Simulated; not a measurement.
## Single-point calculation, with input and output: TiPd

System: TiPd (P4mm, 2 atoms in the cell).
Method: DFT PBE, scalar-relativistic, plane waves, PAW, no spin polarisation.

The structure derives from an entry of the Crystallography Open Database. Figures and captions count atoms from 1; the log counts them from 0 in places.

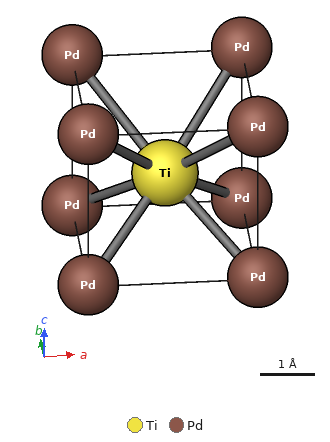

Figure 1. The structure (ball-and-stick view of the cell of the calculation, set on other vectors, seen at an oblique angle).

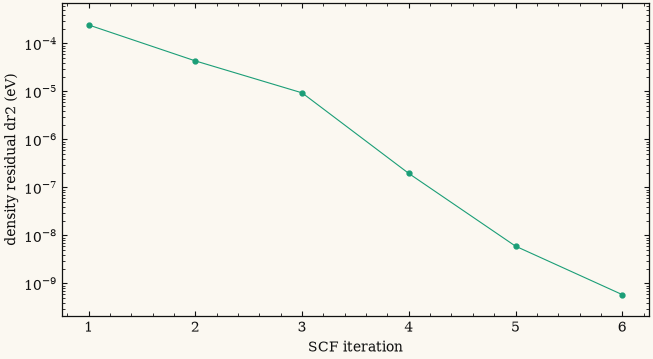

Figure 2. Convergence of the self-consistent field: density residual dr2 against the SCF iteration. The residual falls at every step.

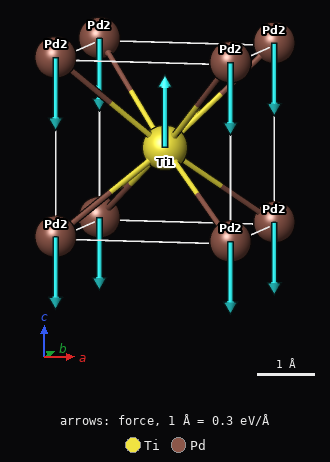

Figure 3. Forces on the atoms as teal arrows (ball-and-stick view of the cell of the calculation, set on other vectors, seen slightly off an axis; atoms are numbered from 1 in the order of the input). The largest act on Pd2 (0.40 eV/Å); Ti1 (0.40 eV/Å). The geometry is not a stationary point of this energy.

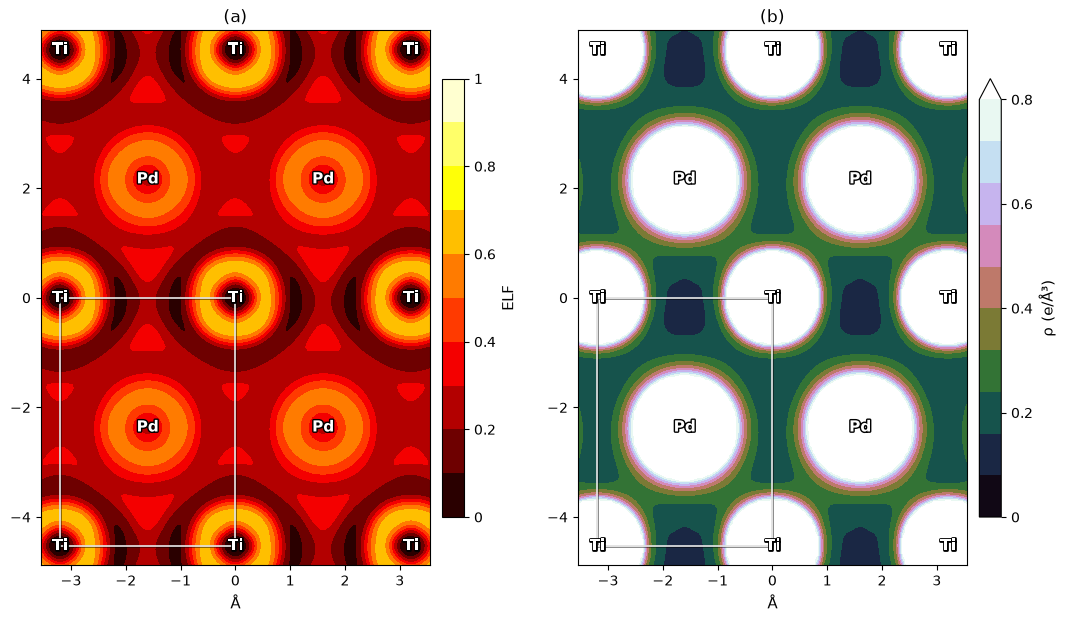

Figure 4. (a) ELF; (b) valence pseudo-density on the (101) plane of the conventional cell. The section cuts through Ti and Pd sites. Ti–Pd (2.69 Å): the density is about 0.3 e/Å³ at the midpoint; the ELF is about 0.30 at the midpoint (no shared electron pair). Ti–Pd (2.86 Å): the density is about 0.23 e/Å³ at the midpoint; the ELF is about 0.25 at the midpoint (no shared electron pair). Away from the nuclei the density in this plane falls to 0.14 e/Å³ at its lowest. The strong features right at Ti and Pd lie inside the PAW spheres (semicore, d or f shells) and say nothing about bonding. Core electrons are frozen (PAW), so the fields are smoothed inside the atomic spheres.

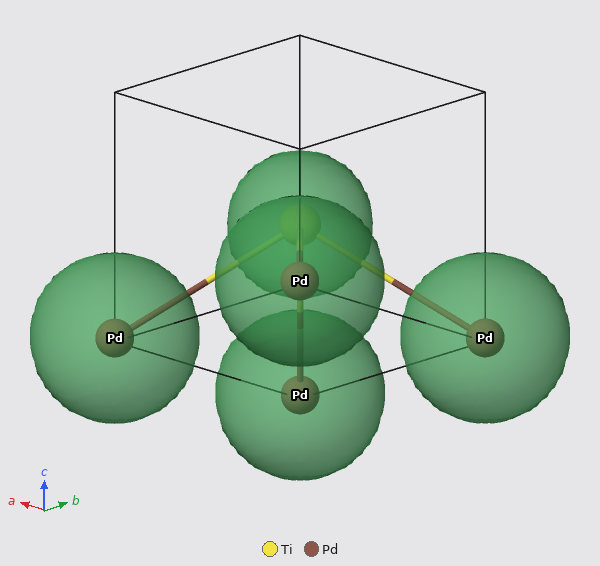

Figure 5. Isosurface of the valence charge density (pseudo) at 0.6 e/Å³ (green), seen at an oblique angle. Sticks mark near contacts. The outline is the cell set on symmetry axes. At this value the density breaks into separate islands; it holds about 80 % of the electrons treated as valence (semicore included). It is pinched off along the Ti–Pd (2.69 Å) and Ti–Pd (2.86 Å) contacts. On the grid the lowest density along these lines, outside the cores, is 0.28 e/Å³ (Ti–Pd, 2.69 Å) and 0.21 e/Å³ (Ti–Pd, 2.86 Å).

The input and output of the run follow.

## Input file
```yaml
crystal:
  lattice:
    - [3.2020218893, 0.0, 0.0]
    - [0.0, 3.2020218893, 0.0]
    - [0.0, 0.0, 3.2020218893]
  atoms:
    - { symbol: Ti, position: [0.5, 0.4688254161, 0.5] }
    - { symbol: Pd, position: [0.0, 0.0140221181, 0.0] }
basis:
  ecutwfc: 520.0
kpoints:
  mp_grid: { grid: [14, 14, 14] }
hamiltonian:
  xc: pbe
  pseudopotentials: { kind: paw }
scf:
  occupations: { method: gaussian, width: 0.15 }
output:
  forces: true
  stress: true
  eigenvalues: true
  write_density: true
  write_potential: true
  elf: true
  volumetric_format: npy
```

Run as:
```bash
dft run input.yaml --threads 1 --pin off --max-ram 2048MiB --backend cpu --events-out ev --progress --plain --runs-dir out
```

## Output
```
Engine: dft, aarch64-unknown-linux-gnu
Pseudopotentials: kind: paw
Pseudopotential: Ti, paw, valence charge 12, recommended cutoff 420 eV (normal), Ti.paw
Pseudopotential: Pd, paw, valence charge 18, recommended cutoff 420 eV (normal), Pd.paw
Functional definition: PBE
  parameter kappa = 0.804
  parameter beta = 0.06672455060314922
  exchange = pbe_x(kappa = kappa, mu = beta*pi^2/3)
  correlation = pbe_c(beta = beta)
Crystal: 2 atoms, lattice volume = 32.830 Å³
Basis set: ecut = 520 eV, 895 PW (Γ), exchange–correlation on 48×48×48 points (8 copies of the dense FFT grid, shifted against one another)
Bands: 19, of which v1, the nominal top of the filled ones, is band 15 counted from 1 (14 counted from 0)
Symmetry: 8 space group operations
Space group: P4mm (ITA 99), of the structure as read, at distance tolerance 3.2e-5 Å
k-points: 288 of 2744 (time reversal used)
Non-local potential: Ti, projectors of the file, l = 0: 3, l = 1: 2, l = 2: 3, l = 3: 1
Non-local potential: Pd, projectors of the file, l = 0: 2, l = 1: 2, l = 2: 2, l = 3: 1
PAW form: soft (Blöchl's): semilocal exchange-correlation on the pseudo side does not see the compensation charge
PAW one-centre angular grid: Ti, 590 points (default); XC on 64 Gauss nodes
PAW one-centre angular grid: Pd, 590 points (default); XC on 64 Gauss nodes
Initial density: superposition of atomic densities (neutral atoms: chi_scale 0, normalization atom), corrected by the library's trained network
Initial wavefunctions: pseudopotential atomic-orbital guess
Functional: x = pbe(κ = 0.804, μ = 0.2195149727645171), c = pbe(β = 0.06672455060314922)
SCF iter   1: F=—  HF=-9473.431443 eV  |F-HF|=—  |Δ(HF+E_count)|=         —  Δρ=1.53e-3  dr2=2.43e-4  ethr=1.77e-3  ⟨swp⟩=4.9  Hψ=22133  notcnv=0
preconditioner: auto → none  [metal: Δε(μ)=0.004 eV  Ē_g=4.447 eV  σ=0.150 eV  W_gap=0.01  n_scr=6 (ndim 8)  ℏωp=24.2 eV  f_vac=0.000  D(μ)=3.73/eV (n_scr^D=56)  sad-step TF]
SCF iter   2: F=—  HF=-9473.432285 eV  |F-HF|=—  |Δ(HF+E_count)|=   8.42e-4  Δρ=7.25e-4  dr2=4.33e-5  ethr=8.09e-7  ⟨swp⟩=2.3  Hψ=12053  notcnv=0
SCF iter   3: F=—  HF=-9473.432276 eV  |F-HF|=—  |Δ(HF+E_count)|=   9.37e-6  Δρ=2.09e-4  dr2=9.35e-6  ethr=1.44e-7  ⟨swp⟩=2.0  Hψ=7594  notcnv=0
SCF iter   4: F=—  HF=-9473.432276 eV  |F-HF|=—  |Δ(HF+E_count)|=   2.01e-7  Δρ=4.37e-5  dr2=1.96e-7  ethr=3.12e-8  ⟨swp⟩=2.2  Hψ=8318  notcnv=0
iter 5 did not close the SCF: its close was put off for the readings that it lacked (scf_convergence_deferred on its scf_iter line)
SCF iter   5: F=-9473.432276 eV  HF=-9473.432276 eV  |F-HF|=4.57e-9  |Δ(HF+E_count)|=   1.47e-7  Δρ=8.38e-6  dr2=5.99e-9  ethr=6.55e-10  ⟨swp⟩=2.3  Hψ=9111  notcnv=0
SCF iter   6: F=-9473.432276 eV  HF=-9473.432276 eV  |F-HF|=3.40e-10  |Δ(HF+E_count)|=   5.88e-9  Δρ=1.46e-6  dr2=5.86e-10  ethr=2.00e-11  ⟨swp⟩=4.2  Hψ=27802  notcnv=0
SCF 1 converged in 6 iterations: F = -9473.432276 eV  dr2 = 5.86e-10
  greatest PAW one-centre occupation: 0.999 electrons in one spin orbital (limit 2), on the Pd atom at site 1 (counted from 0), in its partial waves of l = 0
SCF converged after 6 iterations
Free energy (F): -9473.432276 eV
Harris-Foulkes:  -9473.432276 eV  (|F-HF|=3.40e-10)
Internal energy: -9473.390333 eV  (E = F + TS)
E sigma→0 (E₀):  -9473.411305 eV
Entropy (-TS):   -0.041943 eV (-20.971 meV/atom)
Fermi energy:    16.525878 eV
--- Per-component energies (eV) ---
  E_band       = -341.550018
  E_kinetic    = 784.785703
  E_local      = -2798.079172  (includes V_loc(G=0)·N_el)
  E_nonlocal   = 222.567360
  E_hartree    = 1141.128796
  E_xc         = -266.645754
  E_vxc        = -334.206519  (∫ρ·V_xc dr)
  E_paw        = -4796.593465  (= ΣΔE_a)
  E_vpaw       = -498.874181  (= ΣTr[D̂ρ^β])
  E_aug_tail   = 0.000144  (compensation charges beyond the density's cutoff)
  E_ewald      = -3760.553945
  E_smearing   = -0.041943  (= −TS)
  E_closure    = -0.000000  (closes the sum)
  Σ components = -9473.432276   (vs F -9473.432276, Δ=0.00e0)
--- Forces (eV/Å), atoms counted from 1 ---
  atom   1  Ti    -0.00000000     0.39781645     0.00000000
  atom   2  Pd    -0.00000000    -0.39783566     0.00000000
  max |Σ_I F_I| component: 1.92e-5 eV/Å
--- Stress (GPa, compression-positive) ---
       -2.500699       0.000000       0.000000
        0.000000      -2.996754       0.000000
        0.000000       0.000000      -2.500699
  P = ⅓ Tr σ = -2.6661 GPa (-26.661 kbar)
--- Band table (eV; the first three rows and the last of 288) ---
  k-point 0: bands = ["-68.5416", "-41.0109", "-34.2433", "-34.2433", "-34.2258", "-17.1773", "-17.1773", "-17.1677", "9.3450", "11.5184", "11.5879", "13.5206", "13.5846", "13.5846", "16.8657", "16.9887", "18.5388", "18.5388", "18.5939"]
  k-point 1: bands = ["-68.5415", "-41.0104", "-34.2451", "-34.2431", "-34.2256", "-17.1847", "-17.1770", "-17.1673", "9.4358", "11.5642", "11.6245", "13.5046", "13.5677", "13.5991", "16.8236", "16.9949", "18.4421", "18.4753", "18.5172"]
  k-point 2: bands = ["-68.5412", "-41.0090", "-34.2500", "-34.2426", "-34.2251", "-17.2055", "-17.1760", "-17.1662", "9.7020", "11.6777", "11.7486", "13.4612", "13.5203", "13.6397", "16.6819", "17.0286", "18.1766", "18.1917", "18.4555"]
  k-point 287: bands = ["-68.5355", "-40.9742", "-34.2754", "-34.2754", "-34.2579", "-17.2939", "-17.2939", "-17.2842", "12.2517", "12.2596", "12.2596", "14.6260", "14.6426", "14.9109", "14.9267", "14.9267", "18.7724", "18.7775", "22.9928"]
```

## Key numbers

```json
{"quantity": "outcome", "value": "converged"}
{"quantity": "space group (tolerance 0.01 Å)", "value": "P4mm (99)"}
{"quantity": "electrons treated", "value": "30"}
{"quantity": "free energy", "value": "−9473.4323 eV"}
{"quantity": "Fermi energy", "value": "16.526 eV"}
{"quantity": "gap on the k-point mesh", "value": "none (metallic)"}
{"quantity": "pressure", "value": "−2.67 GPa"}
{"quantity": "largest force (length of the vector)", "value": "0.398 eV/Å"}
{"quantity": "hardware", "value": "1 thread of Arm Neoverse N1, 98 GiB of memory available, shared host"}
{"quantity": "wall time", "value": "43 s"}
{"quantity": "peak memory", "value": "0.5 GiB"}
```
